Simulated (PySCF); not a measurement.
# HNC (hydrogen isocyanide): wB97X-V/STO-3G

What is the energy change on altering one bond length of HNC (hydrogen isocyanide) at wB97X-V/STO-3G? The job is set up through a Python script.

The results are computed with PySCF 2.14.0.

18 further runs of the same task are left out: 7 that didn't finish, 11 set aside as unsound or not needed.

**Experimental background.**

For gaseous hydrogen isocyanide in its ground vibrational state, the rotational constant B of HN¹³C is 43545.6000 ± 0.0047 MHz (one standard deviation), from a fit that combines the J = 1–0 frequency observed in the dark cloud LDN 1512 with laboratory data [1]. Hyperfine structure in the same astronomical transition gives ¹⁴N quadrupole couplings eQq of 272.5 ± 5.1 kHz for HN¹³C, with the other hyperfine parameters held fixed, and 288.2 ± 7.1 kHz for DNC [1]. An earlier laboratory value for HNC, quoted in the same paper, is 264.5 ± 4.6 kHz, which agrees with that for HN¹³C within the uncertainties [1]. Deuteration alters the zero-point averaging, which may explain part of the higher DNC value. The deuterium coupling in DNC is 265.9 ± 8.3 kHz [1].

A weak emission band near 3650 cm⁻¹, recovered by spectral reconstruction after photolysis of methyl cyanoformate at 193 nm, is tentatively assigned to the N–H stretch [2]. Anharmonicity places this fundamental roughly 170 cm⁻¹ below the harmonic wavenumber. The N–C stretch lies at 2027.6 cm⁻¹ in solid argon at 5 K, with a matrix-site variant at 2023.5 cm⁻¹ that weakens on annealing [4]. Circumstellar HNC around V4334 Sgr absorbs at 21.61 µm [3], a position that matches the bending fundamental, near 460 cm⁻¹.

Sources

[1] "Hyperfine structure in the J = 1-0 transitions of DCO+, DNC, and HN13C: astronomical observations and quantum-chemical calculations" (2009, arXiv:0909.0390)
[2] "Predissociation of methyl cyanoformate: The HCN and HNC channels" (2016, arXiv:1606.06230)
[3] "The infrared view of dust and molecules around V4334 Sgr (Sakurai's Object): a 20-year retrospective" (2020, arXiv:2002.00907)
[4] "Cyanides, Isocyanides, and Hydrides of Zn, Cd and Hg from Metal Atom and HCN Reactions: Matrix Infrared Spectra and Electronic Structure Calculations" (2021, doi:10.1002/cphc.202100011)

The runs below aren't set against these values.

## 1. The structure to begin with

The species is HNC (3 atoms), meant as a singlet with charge 0. SMILES: `[C-]#[NH+]`. The shape is that of a GFN2-xTB optimisation.

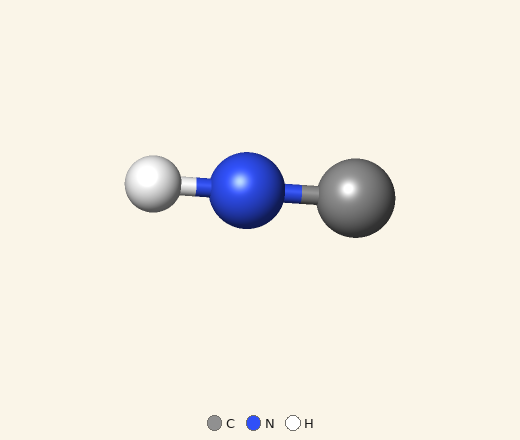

The structure, seen from a chosen angle (carbon grey, nitrogen blue, hydrogen white).

## 2. The energy at wB97X-V/STO-3G

File input.py:

```python
from pyscf import gto, dft

mol = gto.Mole()
mol.atom = 'C -0.621730 0.881050 -0.240870; N 0.030280 -0.042450 0.011770; H 0.591450 -0.838600 0.229100'
mol.basis = 'sto-3g'
mol.max_memory = 1860
mol.verbose = 4
mol.spin = 0
mol.build()

mf = dft.RKS(mol)
mf.xc = 'wb97x-v'
mf.conv_tol = 1e-10
mf.nlcgrids.level = 1
mf.grids.level = 5
mf.kernel()
if not mf.converged:
    mf = mf.newton().run(mf.mo_coeff, mf.mo_occ)

energy = mf.e_tot
print('E = %.10f Eh' % energy)
```

On the command line:

```
OMP_NUM_THREADS=1 python input.py
```

Log:

```text
PySCF version 2.14.0

[INPUT] num. atoms = 3
[INPUT] num. electrons = 14
[INPUT] charge = 0
[INPUT] spin (= nelec alpha-beta = 2S) = 0
[INPUT] symmetry False subgroup None
[INPUT] Mole.unit = angstrom
[INPUT] Symbol           X                Y                Z      unit          X                Y                Z       unit  Magmom
[INPUT]  1 C     -0.621730000000   0.881050000000  -0.240870000000 AA   -1.174899423426   1.664943202048  -0.455178331624 Bohr   0.0
[INPUT]  2 N      0.030280000000  -0.042450000000   0.011770000000 AA    0.057220907052  -0.080218873988   0.022242076486 Bohr   0.0
[INPUT]  3 H      0.591450000000  -0.838600000000   0.229100000000 AA    1.117678516374  -1.584724328060   0.432936255138 Bohr   0.0

nuclear repulsion = 24.3710962305918
number of shells = 7
number of NR pGTOs = 33
number of NR cGTOs = 11
basis = sto-3g
ecp = {}

******** <class 'pyscf.dft.rks.RKS'> ********
method = RKS
initial guess = minao
damping factor = 0
level_shift factor = 0
DIIS = <class 'pyscf.scf.diis.CDIIS'>
diis_start_cycle = 1
diis_space = 8
diis_damp = 0
SCF conv_tol = 1e-10
SCF conv_tol_grad = None
SCF max_cycles = 50
direct_scf = True
direct_scf_tol = 1e-13
XC library pyscf.dft.libxc version 7.0.0
    S. Lehtola, C. Steigemann, M. J.T. Oliveira, and M. A.L. Marques.,  SoftwareX 7, 1–5 (2018)
XC functionals = wb97x-v
    N. Mardirossian and M. Head-Gordon.,  Phys. Chem. Chem. Phys. 16, 9904-9924 (2014)
radial grids:
    Treutler-Ahlrichs [JCP 102, 346 (1995); DOI:10.1063/1.469408] (M4) radial grids

becke partition: Becke, JCP 88, 2547 (1988); DOI:10.1063/1.454033
pruning grids: <function nwchem_prune>
grids dens level: 5
symmetrized grids: False
atomic radii adjust function: <function treutler_atomic_radii_adjust>
** Following is NLC and NLC Grids **
NLC functional = wb97x-v
radial grids:
    Treutler-Ahlrichs [JCP 102, 346 (1995); DOI:10.1063/1.469408] (M4) radial grids

becke partition: Becke, JCP 88, 2547 (1988); DOI:10.1063/1.454033
pruning grids: <function nwchem_prune>
grids dens level: 1
symmetrized grids: False
atomic radii adjust function: <function treutler_atomic_radii_adjust>
small_rho_cutoff = 0
Set gradient conv threshold to 1e-05
Initial guess from minao.
tot grids = 108632
tot grids = 12776
init E= -92.3443216254542
  HOMO = -0.288448138054307  LUMO = 0.133390397576615  gap/eV = 11.47881
cycle= 1 E= -92.1438327683705  delta_E=  0.2  |g|= 0.093  |ddm|= 2.42
  HOMO = -0.321668606633366  LUMO = 0.271739994700201  gap/eV = 16.14747
cycle= 2 E= -92.1463630949805  delta_E= -0.00253  |g|= 0.0354  |ddm|= 0.157
  HOMO = -0.322812542063873  LUMO = 0.263647126315622  gap/eV = 15.95838
cycle= 3 E= -92.1465004195217  delta_E= -0.000137  |g|= 0.0269  |ddm|= 0.0608
  HOMO = -0.32912044092295  LUMO = 0.260730894196911  gap/eV = 16.05067
cycle= 4 E= -92.1466849220471  delta_E= -0.000185  |g|= 0.000738  |ddm|= 0.0276
  HOMO = -0.32884268270798  LUMO = 0.261031342492493  gap/eV = 16.05129
cycle= 5 E= -92.1466851874496  delta_E= -2.65e-07  |g|= 9.65e-05  |ddm|= 0.00184
  HOMO = -0.328848072955216  LUMO = 0.261027498560872  gap/eV = 16.05133
cycle= 6 E= -92.1466851924903  delta_E= -5.04e-09  |g|= 1.16e-05  |ddm|= 0.000348
  HOMO = -0.328847323818288  LUMO = 0.261028837390381  gap/eV = 16.05135
cycle= 7 E= -92.1466851925655  delta_E= -7.51e-11  |g|= 1.27e-06  |ddm|= 4.71e-05
  HOMO = -0.328847731068276  LUMO = 0.26102874952891  gap/eV = 16.05136
Extra cycle  E= -92.1466851925654  delta_E= 4.26e-14  |g|= 1.22e-06  |ddm|= 2.45e-06
converged SCF energy = -92.1466851925654
E = -92.1466851926 Eh
```

Run time: 6 s. Hardware: 1 thread of Arm Neoverse V1, shared host; peak memory 0.15 GiB.

## 3. The distorted shape, same level

File geometry.xyz:

```xyz
3
CHN
C     -1.143312     1.619813    -0.442972
N      0.030280    -0.042450     0.011770
H      0.591450    -0.838600     0.229100
```

File input.py:

```python
from pyscf import gto, dft

system = gto.Mole()
system.atom = 'geometry.xyz'
system.charge = 0
system.basis = 'sto-3g'
system.max_memory = 1860
system.verbose = 4
system.build()

mf = dft.RKS(system)
mf.xc = 'wb97x-v'
mf.grids.level = 5
mf.conv_tol = 1e-10
mf.nlcgrids.level = 1
mf.kernel()
if not mf.converged:
    mf = mf.newton().run(mf.mo_coeff, mf.mo_occ)

energy = mf.e_tot
print('Final energy', energy)
```

On the command line:

```
OMP_NUM_THREADS=1 python input.py
```

Log:

```text
PySCF version 2.14.0

[INPUT] num. atoms = 3
[INPUT] num. electrons = 14
[INPUT] charge = 0
[INPUT] spin (= nelec alpha-beta = 2S) = 0
[INPUT] symmetry False subgroup None
[INPUT] Mole.unit = angstrom
[INPUT] Symbol           X                Y                Z      unit          X                Y                Z       unit  Magmom
[INPUT]  1 C     -1.143312000000   1.619813000000  -0.442972000000 AA   -2.160546554929   3.061002943010  -0.837095760851 Bohr   0.0
[INPUT]  2 N      0.030280000000  -0.042450000000   0.011770000000 AA    0.057220907052  -0.080218873988   0.022242076486 Bohr   0.0
[INPUT]  3 H      0.591450000000  -0.838600000000   0.229100000000 AA    1.117678516374  -1.584724328060   0.432936255138 Bohr   0.0

nuclear repulsion = 15.4012183204676
number of shells = 7
number of NR pGTOs = 33
number of NR cGTOs = 11
basis = sto-3g
ecp = {}

******** <class 'pyscf.dft.rks.RKS'> ********
method = RKS
initial guess = minao
damping factor = 0
level_shift factor = 0
DIIS = <class 'pyscf.scf.diis.CDIIS'>
diis_start_cycle = 1
diis_space = 8
diis_damp = 0
SCF conv_tol = 1e-10
SCF conv_tol_grad = None
SCF max_cycles = 50
direct_scf = True
direct_scf_tol = 1e-13
XC library pyscf.dft.libxc version 7.0.0
    S. Lehtola, C. Steigemann, M. J.T. Oliveira, and M. A.L. Marques.,  SoftwareX 7, 1–5 (2018)
XC functionals = wb97x-v
    N. Mardirossian and M. Head-Gordon.,  Phys. Chem. Chem. Phys. 16, 9904-9924 (2014)
radial grids:
    Treutler-Ahlrichs [JCP 102, 346 (1995); DOI:10.1063/1.469408] (M4) radial grids

becke partition: Becke, JCP 88, 2547 (1988); DOI:10.1063/1.454033
pruning grids: <function nwchem_prune>
grids dens level: 5
symmetrized grids: False
atomic radii adjust function: <function treutler_atomic_radii_adjust>
** Following is NLC and NLC Grids **
NLC functional = wb97x-v
radial grids:
    Treutler-Ahlrichs [JCP 102, 346 (1995); DOI:10.1063/1.469408] (M4) radial grids

becke partition: Becke, JCP 88, 2547 (1988); DOI:10.1063/1.454033
pruning grids: <function nwchem_prune>
grids dens level: 1
symmetrized grids: False
atomic radii adjust function: <function treutler_atomic_radii_adjust>
small_rho_cutoff = 0
Set gradient conv threshold to 1e-05
[... 1 set-up line as earlier in the session ...]
tot grids = 108632
tot grids = 12776
init E= -91.3559418732164
  HOMO = -0.174975539147895  LUMO = 0.00640463554287568  gap/eV = 4.93561
cycle= 1 E= -90.8610655045866  delta_E= 0.495  |g|= 1.05  |ddm|= 2.22
  HOMO = -0.2277082450257  LUMO = 0.278102257945747  gap/eV = 13.76380
cycle= 2 E= -85.6996127697947  delta_E= 5.16  |g|= 2.16  |ddm|= 4.66
  HOMO = -0.172155581178324  LUMO = 0.106335498893234  gap/eV = 7.57813
cycle= 3 E= -91.0092149376538  delta_E= -5.31  |g|= 1.01  |ddm|= 4.59
  HOMO = -0.16069223823569  LUMO = 0.108545460129227  gap/eV = 7.32633
cycle= 4 E= -91.0011753552237  delta_E= 0.00804  |g|= 1.01  |ddm|= 0.0176
  HOMO = -0.0613296720473466  LUMO = 0.00834352696791982  gap/eV = 1.89590
cycle= 5 E= -91.3117015771896  delta_E= -0.311  |g|= 1.33  |ddm|= 2.46
  HOMO = -0.180206322746305  LUMO = 0.0746085363546733  gap/eV = 6.93387
cycle= 6 E= -91.6739460071155  delta_E= -0.362  |g|= 0.463  |ddm|= 0.615
  HOMO = -0.18691224543253  LUMO = 0.0752597761105575  gap/eV = 7.13406
cycle= 7 E= -91.7055008237832  delta_E= -0.0316  |g|= 0.287  |ddm|= 0.14
  HOMO = -0.193221701424535  LUMO = 0.0794379218897732  gap/eV = 7.41945
cycle= 8 E= -91.7255736747915  delta_E= -0.0201  |g|= 0.0333  |ddm|= 0.197
  HOMO = -0.192441661208342  LUMO = 0.0788549047453475  gap/eV = 7.38236
cycle= 9 E= -91.722468021865  delta_E= 0.00311  |g|= 0.118  |ddm|= 0.0778
  HOMO = -0.194670751018371  LUMO = 0.0803151916331367  gap/eV = 7.48275
cycle= 10 E= -91.7258652671222  delta_E= -0.0034  |g|= 0.0249  |ddm|= 0.0751
  HOMO = -0.195443738577672  LUMO = 0.0807965510588191  gap/eV = 7.51688
cycle= 11 E= -91.7260258939743  delta_E= -0.000161  |g|= 0.00207  |ddm|= 0.0234
  HOMO = -0.195378106824298  LUMO = 0.0807548828973218  gap/eV = 7.51396
cycle= 12 E= -91.7260270055284  delta_E= -1.11e-06  |g|= 0.000224  |ddm|= 0.00157
  HOMO = -0.195372214648732  LUMO = 0.0807509659230051  gap/eV = 7.51369
cycle= 13 E= -91.7260270190353  delta_E= -1.35e-08  |g|= 2.1e-06  |ddm|= 0.000221
  HOMO = -0.195372105471965  LUMO = 0.0807510338499701  gap/eV = 7.51369
cycle= 14 E= -91.7260270190518  delta_E= -1.65e-11  |g|= 8.63e-07  |ddm|= 2e-05
  HOMO = -0.19537211027729  LUMO = 0.080750995890656  gap/eV = 7.51369
Extra cycle  E= -91.7260270190535  delta_E= -1.69e-12  |g|= 5.85e-07  |ddm|= 3.58e-06
converged SCF energy = -91.7260270190535
Final energy -91.72602701905353
```

Wall time 9.9 s (1 thread of Arm Neoverse V1, shared host); peak memory 0.15 GiB.

## 4. Results

Level: wB97X-V/STO-3G.

| quantity | value |
| --- | --- |
| first shape: total energy | -92.14669 Eh |
| first shape: dipole moment | 2.65 D |
| first shape: HOMO energy | -8.95 eV |
| first shape: LUMO energy | 7.10 eV |
| first shape: HOMO–LUMO gap | 16.05 eV |
| distorted shape: total energy | -91.72603 Eh |
| distorted shape: dipole moment | 0.10 D |
| distorted shape: HOMO energy | -5.32 eV |
| distorted shape: LUMO energy | 2.20 eV |
| distorted shape: HOMO–LUMO gap | 7.51 eV |
| energy change with the C1–N2 bond stretched from 1.158 to 2.085 Å | 11.447 eV |

What this shows: With the C1–N2 bond stretched from 1.158 to 2.085 Å the energy rises by 11.45 eV (264 kcal/mol). The first shape isn't relaxed at this level, so the change isn't measured from a minimum. A restricted reference can't describe the breaking bond well at this length. The minimal basis adds a large error of its own. Mulliken charges (first shape) run from -0.34 on N2 to +0.27 on H3; they depend strongly on the basis. Mulliken charges (distorted shape) run from -0.32 on N2 to +0.16 on H3.
